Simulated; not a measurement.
# Ta_Sn (0) in a 72-atom cell of SnO2 (P4_2/mnm), part 2 of 2

One charge state (0) of a substitutional impurity in SnO2 (P4_2/mnm), run in a cell of 72 host atoms with 1 Sn taken out and 1 Ta put in.

Plane-wave PAW DFT, r2SCAN; relaxation and single points of a defect supercell.

So far: Starting point; Geometry, r2SCAN.

## 2. Geometry, r2SCAN (continued)

Level of this step: plane-wave PAW DFT, r2SCAN; relaxation of all atoms of a defect supercell; PAW set soft_1.

The steps of the relaxation:

| step | energy less that of the first step (eV) | largest force component (eV/Å) |
| --- | --- | --- |
| 1 | 0.0000 | 1.9667 |
| 2 | -1.5492 | 0.9916 |
| 3 | -1.8463 | 0.5118 |
| 4 | -1.8884 | 0.1837 |
| 5 | -1.8914 | 0.0457 |
| 6 | -1.8917 | 0.0056 |

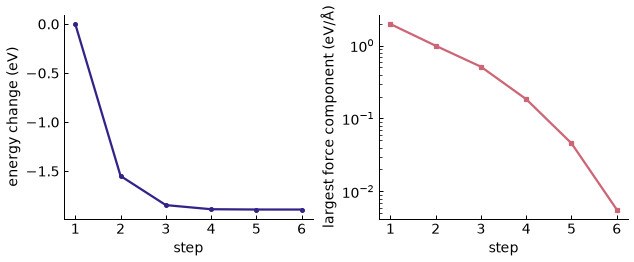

Energy and largest force along the relaxation.

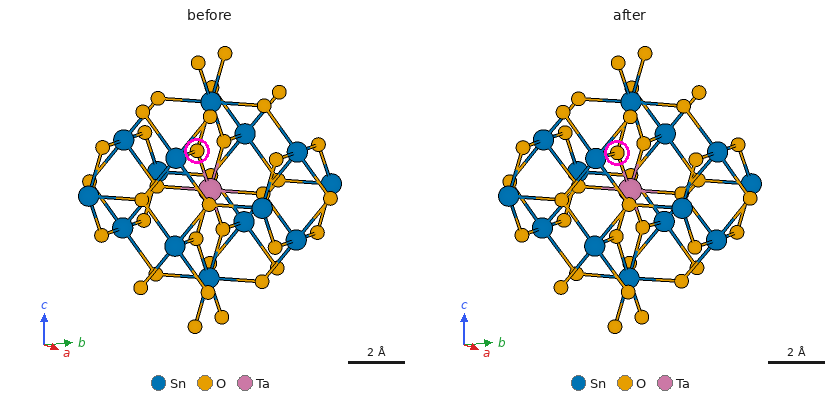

Before and after: the atoms that start within 5 Å of the centre. O51, which moves most, is ringed if it is among them.

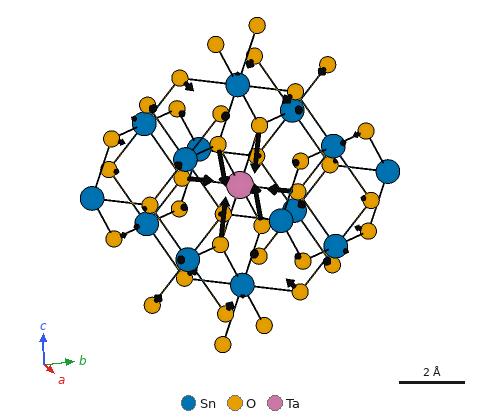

Displacements in the relaxation from the typed sites near the centre, exaggerated, the mean shift taken out; the longest in the cell stands for 0.08 Å.

The atoms that moved most (Å, from the sites as typed, ahead of the random displacement, the mean shift of all atoms taken out):

| atom | dx | dy | dz | length |
| --- | --- | --- | --- | --- |
| O51 | -0.015 | 0.016 | -0.078 | 0.081 |
| O28 | 0.015 | -0.016 | 0.078 | 0.081 |
| O45 | -0.016 | 0.015 | 0.078 | 0.081 |
| O34 | 0.016 | -0.015 | -0.078 | 0.081 |
| O18 | 0.040 | 0.041 | 0.001 | 0.057 |
| O71 | -0.041 | -0.040 | -0.001 | 0.057 |
| O12 | 0.014 | 0.015 | 0.018 | 0.028 |
| O59 | -0.014 | -0.015 | -0.018 | 0.027 |

The largest force component ends at 0.0056 eV/Å, within the tolerance of 0.02 eV/Å. The energy fell by 1.89 eV, counted from the randomly displaced start.

Neighbours of Ta68 at the end:

| atom | distance (Å) |
| --- | --- |
| O28 | 1.991 |
| O51 | 1.992 |
| O45 | 1.992 |
| O34 | 1.992 |
| O71 | 2.001 |
| O18 | 2.002 |
| Sn56 | 3.208 |
| Sn62 | 3.208 |

## 3. Levels and charges at this geometry

Defect states can disperse in a cell of this size, so the energy is taken again at a 2×2×2 shifted mesh, on the relaxed structure. This run also reports how far each state near the gap is spread, and the spin density at the nuclei.

The sampling is now a 2×2×2 shifted mesh.

The input, q0_M1.point/input.yaml:

```yaml
crystal:
  checkpoint: "../q0_M1.relax.run"
  host: checkpoint
basis:
  ecutwfc: 500
  xc_grid: 2
hamiltonian:
  xc: r2scan
  pseudopotentials: { kind: paw, paw: { folder: soft_1 } }
kpoints:
  mp_grid: { grid: [2, 2, 2], shift: [0.5, 0.5, 0.5] }
magnetization:
  spin_polarized: true
  initial_magnetization: 1
  spin_locking: { lock_magnetization: hard }
scf:
  occupations: { method: fermi_dirac, width: 0.01 }
  max_iter: 100
output:
  forces: true
  eigenvalues: true
  charged_corrections:
    epsilon: [4.6, 4.6, 4.91]
    static_epsilon: [13.48, 13.48, 10.42]
    defect_position: [0.5, 0.5, 0.666667]
  eigenstates: { localisation: true }
  populations: true
  efg: {}
checkpoint:
  read: "../q0_M1.relax.run"
  write: "../q0_M1.point.run"
  compress: false
  write_wavefunctions: false
  write_every: 100000
```

The run is started by

```
$ dft run input.yaml --threads 4 --pin off --max-ram 15073MiB --backend cpu --events-out ev --progress --plain --runs-dir out
```

Numbers of over 12 decimals in the logs are rounded to 6 here.

The program printed:

```text
[...]
crystal.checkpoint: the structure is that of <dir>, a `relax` run, at its step 6: its result, under r2scan at a charge of 0 e; 72 atoms read, 0 with a starting moment; crystal.structure_sha256 for this input is
Sn, Ta: output.efg is read without spin–orbit coupling, which moves field gradients at and beside such atoms by some per cent and up to a factor of two; PAW files take it under magnetization.noncollinear and magnetization.spin_orbit
[...]
Crystal: 72 atoms, lattice volume = 869.415 Å³
Basis set: ecut = 500 eV, 22119 PW (Γ), exchange–correlation on 144×144×144 points (8 copies of the dense FFT grid, shifted against one another)
Bands: 384, of which v1, the nominal top of the filled ones, is band 312 counted from 1 (311 counted from 0)
Symmetry: 1 space group operations
[...]
k-points: 4 of 8 (time reversal used)
[...]
Stability of the state it starts from, as read at its close in the collinear treatment: not read, because the mixer in use, unlike msr1, does not test its closes by its own steps (another_mixer); its run was given moments
Starting moments: Σ|m| = 1 μB on 72 of 72 sites; this step starts from the density that it was given
[...]
SCF iter   9: F=-176140.393765 eV  HF=-176140.393765 eV  |F-HF|=9.20e-9  |Δ(HF+E_count)|=   3.91e-8  Δρ=7.08e-7 (↑7.08e-7 ↓6.55e-7)  dr2=9.09e-9  dr2_τ=1.45e-10  dr2_m=1.44e-10  M=1.000 μB ∫|m|=1.057 μB  ethr=1.10e-11  ⟨swp⟩=3.0  Hψ=8037  notcnv=0
SCF 1 converged in 9 iterations: F = -176140.393765 eV  dr2 = 9.09e-9
[...]
this state was not tested for a lower state beside it, because the mixer in use, unlike msr1, does not test its closes by its own steps (another_mixer; see scf.mixing.algorithm and scf.lower_state_search)
SCF converged after 9 iterations
Magnetization: 1.0000 μB (312.0000 up, 311.0000 down)
Absolute magnetization: 1.0386 μB (∫|ρ↑−ρ↓|, with the PAW one-centre terms)
[...]
Per-site moments (μB) at R_I (Å): [(0.00919881, 0.848021), (0.00870272, 0.850278), (0.00826772, 0.848083), [... 69 left out ...]
Free energy (F): -176140.393765 eV
[...]
Internal energy: -176140.393765 eV  (E = F + TS)
E sigma→0 (E₀):  -176140.393765 eV
Fermi energy:    11.888907 (↑ 12.110955, ↓ 10.360829) eV
[...]
--- Forces (eV/Å), atoms counted from 1 ---
  atom   1  Sn     0.00746208     0.00903512    -0.00133728
  atom   2  Sn     0.00205489    -0.00124458     0.01129561
  [... 15 atoms left out ...]
  atom  18  O     -0.02102404    -0.02471255    -0.01407520
  [... 9 atoms left out ...]
  atom  28  O     -0.00884329     0.01551338     0.00783958
  [... 5 atoms left out ...]
  atom  34  O     -0.01613556     0.01076260    -0.01189703
  [... 1 atom left out ...]
  atom  36  O     -0.01300651    -0.00287525    -0.01846914
  [... 8 atoms left out ...]
  atom  45  O      0.01587758    -0.01246340     0.01405649
  [... 5 atoms left out ...]
  atom  51  O      0.01107646    -0.01608786    -0.01010641
  [... 4 atoms left out ...]
  atom  56  Sn     0.00390106     0.00058955     0.00766569
  [... 5 atoms left out ...]
  atom  62  Sn    -0.00335501    -0.00474078    -0.00487517
  [... 5 atoms left out ...]
  atom  68  Ta    -0.00154769    -0.00349341     0.00253800
  [... 2 atoms left out ...]
  atom  71  O      0.02428547     0.02065414     0.01377040
  [... 1 atom left out ...]
  max |Σ_I F_I| component: 1.53e-3 eV/Å
--- PAW observables at the nuclei: V_zz in 10²¹ V/m², potentials from the cell's mean, atoms counted from 1 ---
  [... 34 lines on atoms farther from the defect left out ...]
  atom  18  O  V_zz =    -6.859986   η = 0.2871   by run symmetry: allowed
            electrostatic potential = -626.914104 V   contact ρ = 2155.621046 e/Å³   contact ρ_s (e/Å³): all electrons +0.279461, valence +0.283743
  [... 18 lines on atoms farther from the defect left out ...]
  atom  28  O  V_zz =    -6.413072   η = 0.6639   by run symmetry: allowed
[...]
atom  34  O  V_zz =    -6.422597   η = 0.6620   by run symmetry: allowed
[...]
atom  36  O  V_zz =   -10.460316   η = 0.1059   by run symmetry: allowed
[...]
atom  45  O  V_zz =    -6.416335   η = 0.6630   by run symmetry: allowed
[...]
atom  51  O  V_zz =    -6.417317   η = 0.6631   by run symmetry: allowed
[...]
atom  56  Sn V_zz =    +7.718586   η = 0.6115   by run symmetry: allowed
[...]
atom  62  Sn V_zz =    +7.721770   η = 0.6140   by run symmetry: allowed
[...]
atom  68  Ta V_zz =   +17.529776   η = 0.7830   by run symmetry: allowed
[...]
atom  71  O  V_zz =    -6.855052   η = 0.2881   by run symmetry: allowed
[...]
--- Band table (eV; the first three rows and the last of 8) ---
[...]
[... further k-points left out ...]
--- Löwdin populations: 72 sites ---
  site symbol       q [e]    m [muB]
     0     Sn     12.1669     0.0294
     1     Sn     12.1621     0.0277
  [... 15 atoms left out ...]
    17      O      6.7942     0.0093
  [... 9 atoms left out ...]
    27      O      6.7863     0.0075
  [... 5 atoms left out ...]
    33      O      6.7864     0.0075
  [... 1 atom left out ...]
    35      O      6.8653     0.0081
  [... 8 atoms left out ...]
    44      O      6.7864     0.0075
  [... 5 atoms left out ...]
    50      O      6.7865     0.0075
  [... 4 atoms left out ...]
    55     Sn     12.1648     0.0343
  [... 5 atoms left out ...]
    61     Sn     12.1648     0.0344
  [... 5 atoms left out ...]
    67     Ta     11.1463     0.0249
  [... 2 atoms left out ...]
    70      O      6.7940     0.0093
  [... 1 atom left out ...]
  spilling = 0.004975 (of n_electrons = 623.000000)
```

Wall time 5.9 min (4 threads of Arm Neoverse V2, shared host); peak memory 8.1 GiB.

The column dr2 measures how far the density is from self-consistency, as an energy; F and HF (Harris–Foulkes) agree once it is small.

Under r2SCAN at a 2×2×2 shifted mesh the largest force component on this structure is 0.03 eV/Å.

From eigenstates.tsv, first k-point; energies on the run's zero. The participation number counts the atoms that a state is spread over, of 72; bands count from 0.

| spin | band | energy (eV) | occupation | participation | largest share on | share |
| --- | --- | --- | --- | --- | --- | --- |
| down | 305 | 8.389 | 1.00 | 35.8 | O36 | 0.04 |
| down | 306 | 8.402 | 1.00 | 31.9 | O17 | 0.06 |
| down | 307 | 8.466 | 1.00 | 31.0 | O5 | 0.06 |
| down | 308 | 8.485 | 1.00 | 32.5 | O24 | 0.05 |
| down | 309 | 8.494 | 1.00 | 44.4 | O15 | 0.03 |
| down | 310 | 8.811 | 1.00 | 46.5 | O9 | 0.03 |
| down | 311 | 11.924 | 0.00 | 68.8 | Sn1 | 0.02 |
| down | 312 | 12.399 | 0.00 | 4.1 | Ta68 | 0.48 |
| down | 313 | 13.273 | 0.00 | 5.0 | Ta68 | 0.43 |
| down | 314 | 13.325 | 0.00 | 37.2 | Ta68 | 0.10 |
| down | 315 | 13.565 | 0.00 | 45.1 | Ta68 | 0.06 |
| up | 306 | 8.384 | 1.00 | 31.8 | O17 | 0.06 |
| up | 307 | 8.447 | 1.00 | 31.3 | O5 | 0.06 |
| up | 308 | 8.468 | 1.00 | 32.5 | O24 | 0.05 |
| up | 309 | 8.477 | 1.00 | 44.5 | O15 | 0.03 |
| up | 310 | 8.793 | 1.00 | 46.5 | O9 | 0.03 |
| up | 311 | 11.875 | 1.00 | 68.8 | Sn1 | 0.02 |
| up | 312 | 12.346 | 0.00 | 4.1 | Ta68 | 0.48 |
| up | 313 | 13.252 | 0.00 | 5.3 | Ta68 | 0.42 |
| up | 314 | 13.284 | 0.00 | 39.6 | Ta68 | 0.09 |
| up | 315 | 13.516 | 0.00 | 45.0 | Ta68 | 0.06 |
| up | 316 | 13.633 | 0.00 | 3.4 | Ta68 | 0.53 |

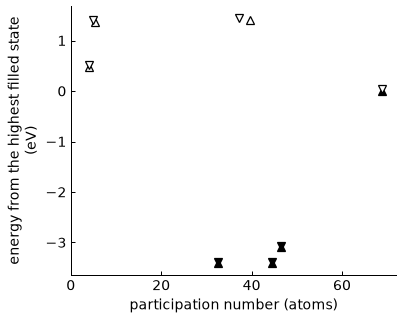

States next to the filling edge at the first k-point: energy against spread. Filled marks are occupied, open marks empty; triangles up and down are the spins.

Under r2SCAN at the first k-point of a 2×2×2 shifted mesh, the highest filled state is spin up, spread over 69 of 72 atoms, and the lowest empty one, 0.05 eV above it, is spin down, spread over 69 of 72 atoms.

Löwdin populations of the atoms near the centre, and their excess over far atoms of the same element, which can also hold differences between inequivalent host sites (the log counts sites from 0):

| atom | distance from the centre (Å) | electrons | excess |
| --- | --- | --- | --- |
| Ta68 | 0.01 | 11.146 | - |
| O28 | 1.99 | 6.786 | -0.077 |
| O45 | 1.99 | 6.786 | -0.077 |
| O34 | 1.99 | 6.786 | -0.077 |
| O51 | 1.99 | 6.786 | -0.077 |
| O71 | 1.99 | 6.794 | -0.069 |
| O18 | 2.01 | 6.794 | -0.069 |
| Sn62 | 3.21 | 12.165 | 0.001 |

The atoms' spheres hold 0.58 of the 1 μB, none over 0.02 μB.

Contact couplings A = (2/3) μ0 ge μB gN μN ρs / (2S h), for each element's most abundant magnetic isotope:

| atom | isotope | distance from the centre (Å) | contact spin density (e/Å³) | A (MHz) |
| --- | --- | --- | --- | --- |
| Sn62 | 119Sn | 3.21 | 7.28 | -1808.7 |
| Sn56 | 119Sn | 3.21 | 7.28 | -1807.7 |
| Sn55 | 119Sn | 5.85 | 6.41 | -1591.0 |
| Sn1 | 119Sn | 5.86 | 6.40 | -1590.0 |
| Sn8 | 119Sn | 7.44 | 5.97 | -1482.4 |
| Sn2 | 119Sn | 7.45 | 5.97 | -1482.1 |
| Sn37 | 119Sn | 5.86 | 5.62 | -1394.7 |
| Sn19 | 119Sn | 5.86 | 5.61 | -1393.3 |
| Sn44 | 119Sn | 5.73 | 5.42 | -1346.0 |
| Sn38 | 119Sn | 5.73 | 5.42 | -1345.7 |

## 4. Results

```json
{"charge": "0", "total moment": "1.00 μB, locked in the input", "energy gained in the first finished relaxation of this state as set up": "1.89 eV, from the randomly displaced start", "largest displacement from the ideal sites": "0.08 Å", "neighbours of Ta68": "O 1.99, O 1.99, O 1.99, O 1.99, O 2.00, O 2.00 Å", "move of Ta68 off its site": "0.00 Å", "highest filled state at the first k-point": "spin up, spread over 69 of 72 atoms", "lowest empty state at the first k-point": "0.05 eV above it, spin down, spread over 69 of 72 atoms"}
```

**Reading.** At charge 0 the cell relaxes by 1.89 eV from its start (a figure that depends in part on that start) in its first finished relaxation; after the last one (r2SCAN) atoms stand up to 0.08 Å from the ideal sites; at the first k-point the highest filled state is spread over 69 of 72 atoms and the lowest empty one lies 0.05 eV above it. The energy fell by 1.892 eV from the randomly displaced start; against the sites as typed, O51 ends farthest off, by 0.08 Å, once the mean shift is taken out. Under r2SCAN the spin or a carrier reads as spread out; as far as it is, those hyperfine couplings shrink as the cell grows and aren't those of a centre alone. Limits: r2SCAN makes the gap too small and tends to spread out bound carriers; spin–orbit coupling, which can matter with heavy atoms, is left out.

[Logs are printed without paths, hosts, clocks, repeated set-up lines and the standing remarks that a program may print on its own settings, such as how far it seeks lower states.]

[Hosts, paths, dates, database ids (printed as entryN), source tags and the programs' standing remarks are cut or masked in the printed files.]

[A defect's name tells the site on which it was built; relaxed atoms can leave that site.]

[For some hosts the program warned that the k-mesh of the response run may be too coarse for force constants and the static dielectric constant; such warnings are not shown here.]
